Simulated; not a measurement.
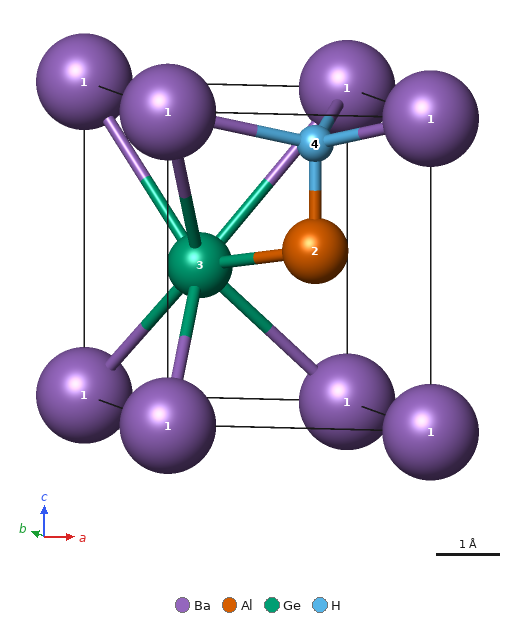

Figure 1. The structure (ball-and-stick view of the cell of the calculation, seen slightly off an axis; atoms are numbered from 1 in the order of the input).

# BaAlGeH: single-point calculation

- system: BaAlGeH (P3m1, 4 atoms in the cell)
- method: DFT, PBEsol, all-electron LAPW, scalar-relativistic; levels and slopes on a fine mesh, no spin polarisation

The structure derives from an entry of the Crystallography Open Database. Figures and captions count atoms from 1; the log counts them from 0 in places.

Input:
```yaml
crystal:
  lattice:
    - [4.32896378653, 0.0, 0.0]
    - [-2.16448189326, 3.7489926112, 0.0]
    - [0.0, 0.0, 5.09175549655]
  atoms:
    - { symbol: Ba, position: [0.0, 0.0, -0.002349318415] }
    - { symbol: Al, position: [0.666666666667, 0.333333333333, 0.536645706581] }
    - { symbol: Ge, position: [0.333333333333, 0.666666666667, 0.451795678779] }
    - { symbol: H, position: [0.666666666667, 0.333333333333, 0.878807933055] }
kpoints:
  mp_grid: { grid: [6, 6, 4] }
scf:
  occupations: { method: fixed }
hamiltonian:
  xc: pbesol
  pseudopotentials: { kind: all_electron, lapw: { basis_error: 0.001 } }
output:
  forces: true
  stress: true
  eigenvalues: true
  eigenstates:
    nscf_kmesh: { grid: [10, 10, 6] }
    de_dk: true
    e_range: [-9, 10.74120289649]
checkpoint:
  write: ck
  write_wavefunctions: false
```

Run on 1 thread of Intel Xeon (Granite Rapids), 64 GiB of memory available, shared host.

Launched with:
```bash
dft run input.yaml --threads 1 --pin off --max-ram 3072MiB --backend cpu --events-out ev --progress --plain --runs-dir out
```

Output:
```
LAPW: plane waves up to 8.757 Å⁻¹, error target 1.0e-3 eV per atom; small_component_spin mean_spin; H in spheres of 0.654 Å, 1 of its electrons in bands, Dirac shells []; Al in spheres of 1.088 Å, 11 of its electrons in bands, Dirac shells []; Ge in spheres of 1.274 Å, 22 of its electrons in bands, Dirac shells []; Ba in spheres of 1.274 Å, 28 of its electrons in bands, Dirac shells [] (how accurate: hamiltonian.pseudopotentials.lapw.basis_error, Limitations)
Engine: dft, x86_64-unknown-linux-gnu
Pseudopotentials: kind: all_electron
Pseudopotential: Ba, LAPW, valence charge 28, lapw/all_electron/scalar/gaussian/Ba, Koelling and Harmon's equation, gaussian nucleus
Pseudopotential: Al, LAPW, valence charge 11, lapw/all_electron/scalar/gaussian/Al, Koelling and Harmon's equation, gaussian nucleus
Pseudopotential: Ge, LAPW, valence charge 22, lapw/all_electron/scalar/gaussian/Ge, Koelling and Harmon's equation, gaussian nucleus
Pseudopotential: H, LAPW, valence charge 1, lapw/all_electron/scalar/gaussian/H, Koelling and Harmon's equation, gaussian nucleus
Functional definition: PBEsol
  exchange = pbesol_x
  correlation = pbesol_c
davidson cushion auto → on  (no smearing: the cushion is to keep the highest requested band from converging to the state above it; pin scf.eigensolver.cushion to override)
Crystal: 4 atoms, lattice volume = 82.635 Å³
Basis set: ecut = 292.185542051004 eV, 927 PW (Γ), exchange–correlation at level 2
Bands: 38, of which v1, the nominal top of the filled ones, is band 31 counted from 1 (30 counted from 0)
Symmetry: 6 space group operations
Space group: P3m1 (ITA 156), of the structure as read, at distance tolerance 4.4e-5 Å
k-points: 24 of 144 (time reversal used)
Non-local potential: Ba, projectors of the file, none
Non-local potential: Al, projectors of the file, none
Non-local potential: Ge, projectors of the file, none
Non-local potential: H, projectors of the file, none
Initial density: superposition of atomic densities (chi_scale 0.1, normalization cell, long waves kept (reshape's long-wave potential 0.00 eV rms))
Initial wavefunctions: plane waves of lowest kinetic energy (no species holds an atomic orbital)
Functional: x = pbesol(κ = 0.804, μ = 0.12345679012345678), c = pbesol(β = 0.046)
iter 1 solved again at ethr=2.10e-3 eV; its pass at ethr=1.00e-1 eV (dr2=1.30e0 eV) is discarded
SCF iter   1: F=—  HF=-284973.209719 eV  |F-HF|=—  |Δ(HF+E_count)|=         —  Δρ=3.48e-2  dr2=1.30e0  ethr=2.10e-3  ⟨swp⟩=2.0  Hψ=6054  notcnv=0
preconditioner: auto → Resta (q_TF=auto, 2.601 Å⁻¹)  ε∞=3.1  [insulator: Δε(μ)=1.066 eV  Ē_g=11.183 eV  n_scr=22 (ndim 8)  ℏωp=16.3 eV  f_vac=0.000  ε∞_Penn≈3.1]
SCF iter   2: F=—  HF=-284972.807579 eV  |F-HF|=—  |Δ(HF+E_count)|=   4.02e-1  Δρ=1.79e-2  dr2=3.72e-1  ethr=2.10e-3  ⟨swp⟩=3.0  Hψ=2930  notcnv=0
iter 3 solved again at ethr=1.23e-5 eV; its pass at ethr=5.99e-4 eV (dr2=7.63e-3 eV) is discarded
SCF iter   3: F=—  HF=-284972.705068 eV  |F-HF|=—  |Δ(HF+E_count)|=   1.03e-1  Δρ=2.94e-3  dr2=7.64e-3  ethr=1.23e-5  ⟨swp⟩=2.3  Hψ=5068  notcnv=0
SCF iter   4: F=—  HF=-284972.695857 eV  |F-HF|=—  |Δ(HF+E_count)|=         —  Δρ=1.86e-3  dr2=4.24e-3  ethr=1.23e-5  ⟨swp⟩=3.0  Hψ=2922  notcnv=0
the basis was enlarged: its passes take 125.7 KiB over the memory plan, 1 of 1 planned eigensolver slots
SCF iter   5: F=—  HF=-284972.694996 eV  |F-HF|=—  |Δ(HF+E_count)|=   8.61e-4  Δρ=7.00e-4  dr2=5.79e-4  ethr=6.84e-6  ⟨swp⟩=2.8  Hψ=2861  notcnv=0  defer=1
SCF iter   6: F=—  HF=-284972.694947 eV  |F-HF|=—  |Δ(HF+E_count)|=   4.91e-5  Δρ=2.03e-4  dr2=5.17e-5  ethr=9.34e-7  ⟨swp⟩=2.9  Hψ=2874  notcnv=0  defer=1
SCF iter   7: F=—  HF=-284972.694961 eV  |F-HF|=—  |Δ(HF+E_count)|=   1.37e-5  Δρ=4.66e-5  dr2=2.49e-6  ethr=8.33e-8  ⟨swp⟩=3.0  Hψ=3069  notcnv=0
SCF iter   8: F=—  HF=-284972.694961 eV  |F-HF|=—  |Δ(HF+E_count)|=   2.46e-7  Δρ=9.84e-6  dr2=1.31e-7  ethr=4.01e-9  ⟨swp⟩=3.2  Hψ=3054  notcnv=0
SCF iter   9: F=—  HF=-284972.694961 eV  |F-HF|=—  |Δ(HF+E_count)|=   3.38e-8  Δρ=3.66e-6  dr2=1.20e-8  ethr=2.11e-10  ⟨swp⟩=3.1  Hψ=3074  notcnv=0
SCF iter  10: F=—  HF=-284972.694961 eV  |F-HF|=—  |Δ(HF+E_count)|=   2.44e-9  Δρ=8.50e-7  dr2=8.62e-10  ethr=1.93e-11  ⟨swp⟩=3.0  Hψ=3059  notcnv=0
SCF iter  11: F=—  HF=-284972.694961 eV  |F-HF|=—  |Δ(HF+E_count)|=  8.15e-10  Δρ=3.45e-7  dr2=1.57e-10  ethr=6.04e-12 (applied; sched 1.39e-12)  ⟨swp⟩=2.7  Hψ=2851  notcnv=0
SCF iter  12: F=—  HF=-284972.694961 eV  |F-HF|=—  |Δ(HF+E_count)|=  6.98e-10  Δρ=9.59e-8  dr2=1.08e-11  ethr=5.94e-12 (applied; sched 1.00e-12)  ⟨swp⟩=2.0  Hψ=2832  notcnv=0
SCF iter  13: F=-284972.694961 eV  HF=-284972.694961 eV  |F-HF|=1.16e-10  |Δ(HF+E_count)|=  5.82e-10  Δρ=4.37e-8  dr2=1.95e-12  ethr=5.94e-12 (applied; sched 1.00e-12)  ⟨swp⟩=2.0  Hψ=2832  notcnv=0
SCF 1 converged in 13 iterations: F = -284972.694961 eV  dr2 = 1.95e-12
```

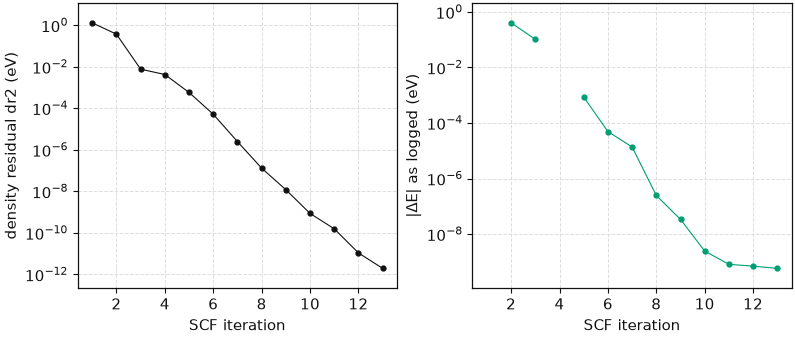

Figure 2. Convergence of the self-consistent field: density residual dr2 and size of the energy change against the SCF iteration. The residual falls at every step.

```
NSCF: frozen V_eff on 72 k-points
SCF converged after 13 iterations
Free energy (F): -284972.694961 eV
Harris-Foulkes:  -284972.694961 eV  (|F-HF|=1.16e-10)
Internal energy: -284972.694961 eV  (E = F + TS)
E sigma→0 (E₀):  -284972.694961 eV
Fermi energy:    10.064648 eV
--- Per-component energies (eV) ---
  E_band       = -3689.090795
  E_kinetic    = 300654.798641
  E_xc         = -7938.302730
  E_electrostatic = -577689.190872  (all electrons and nuclei)
  E_smearing   = -0.000000  (= −TS)
  E_closure    = 0.000000  (closes the sum)
  E_atoms      = -284955.908655  (free atoms, spherical and without spin; not in F)
  Σ components = -284972.694961   (vs F -284972.694961, Δ=0.00e0)
  Basis errors (estimates in eV, not in F): energy 4.9e-4 per atom: plane waves 4.6e-4 (2.8e-4 summed), levels above the bands 0.0e0, relativity 2.5e-8, radial functions 3.1e-5, core shells 1.4e-9; eigenvalues (radial functions only) 1.3e-5; not estimated: angular momenta, meshes, grids; target (lapw.basis_error) 1.0e-3; muffin-tin radii H 0.654 Å, Al 1.088 Å, Ge 1.274 Å, Ba 1.274 Å
--- Forces (eV/Å), atoms counted from 1 ---
  atom   1  Ba    -0.00000000     0.00000000     0.00199325
  atom   2  Al    -0.00000000     0.00000000     0.00345050
  atom   3  Ge     0.00000000    -0.00000000     0.00640752
  atom   4  H      0.00000000    -0.00000000    -0.01185117
  max |Σ_I F_I| component: 1.05e-7 eV/Å
--- Stress (GPa, compression-positive) ---
        0.019977      -0.000000      -0.000000
       -0.000000       0.019977       0.000000
       -0.000000       0.000000      -0.113349
  P = ⅓ Tr σ = -0.0245 GPa (-0.245 kbar)
--- Band table (eV; the first three rows and the last of 24) ---
  k-point 0: bands = ["-226.5454", "-163.7675", "-163.7584", "-163.7584", "-151.9822", "-99.2962", "-99.2962", "-99.2729", "-92.5240", "-72.6955", "-72.6908", "-72.6908", "-72.6841", "-72.6841", "-54.2116", "-54.1970", "-54.1970", "-17.0376", "-13.2789", "-13.2789", "-13.2376", "-13.2376", "-13.2344", "-2.4603", "-2.0599", "-2.0599", "0.7101", "5.8320", "9.3166", "9.5300", "9.5300", "11.1670", "13.2952", "13.2952", "14.4748", "14.4748", "14.5767", "14.5767"]
  k-point 1: bands = ["-226.5454", "-163.7675", "-163.7584", "-163.7584", "-151.9822", "-99.2962", "-99.2962", "-99.2729", "-92.5240", "-72.6955", "-72.6908", "-72.6908", "-72.6841", "-72.6841", "-54.2116", "-54.1970", "-54.1970", "-17.0352", "-13.2789", "-13.2789", "-13.2376", "-13.2376", "-13.2343", "-2.6554", "-2.0541", "-2.0541", "1.1721", "5.3369", "9.6270", "9.7009", "9.7009", "11.3915", "12.3827", "12.3827", "13.4099", "13.4099", "13.5302", "16.3033"]
  k-point 2: bands = ["-226.5454", "-163.7675", "-163.7584", "-163.7584", "-151.9822", "-99.2962", "-99.2962", "-99.2729", "-92.5240", "-72.6955", "-72.6908", "-72.6908", "-72.6841", "-72.6841", "-54.2117", "-54.1970", "-54.1970", "-17.0328", "-13.2788", "-13.2788", "-13.2377", "-13.2377", "-13.2342", "-2.8215", "-2.0483", "-2.0483", "1.6865", "4.7834", "9.9166", "9.9166", "10.0646", "11.4232", "11.9127", "11.9127", "12.6970", "12.6970", "13.2602", "15.5912"]
  k-point 23: bands = ["-226.5454", "-163.7675", "-163.7584", "-163.7584", "-151.9822", "-99.2962", "-99.2962", "-99.2729", "-92.5240", "-72.6955", "-72.6908", "-72.6908", "-72.6841", "-72.6841", "-54.2116", "-54.1971", "-54.1970", "-16.9761", "-13.2779", "-13.2768", "-13.2387", "-13.2373", "-13.2319", "-2.6059", "-2.4627", "-2.4197", "2.3879", "4.2305", "7.0311", "7.8451", "9.6097", "13.3139", "13.8367", "14.7515", "15.0859", "15.0999", "15.3717", "15.4456"]
--- Fermi surface from the table of eigenstates not read: on its mesh, or on one of the eight of every second point, the electrons fill whole bands (an insulator's do; a metal wants a denser output.eigenstates.nscf_kmesh) ---
```

Results in brief:

```csv
quantity,value
outcome,converged
space group (tolerance 0.01 Å),P3m1 (156)
electrons in bands (core shells apart),62
free energy,−284972.6950 eV
Fermi energy,10.065 eV
gap on the k-point mesh,0.76 eV
pressure,−0.02 GPa
largest force (length of the vector),0.012 eV/Å
wall time,37 s
peak memory,0.45 GiB
```
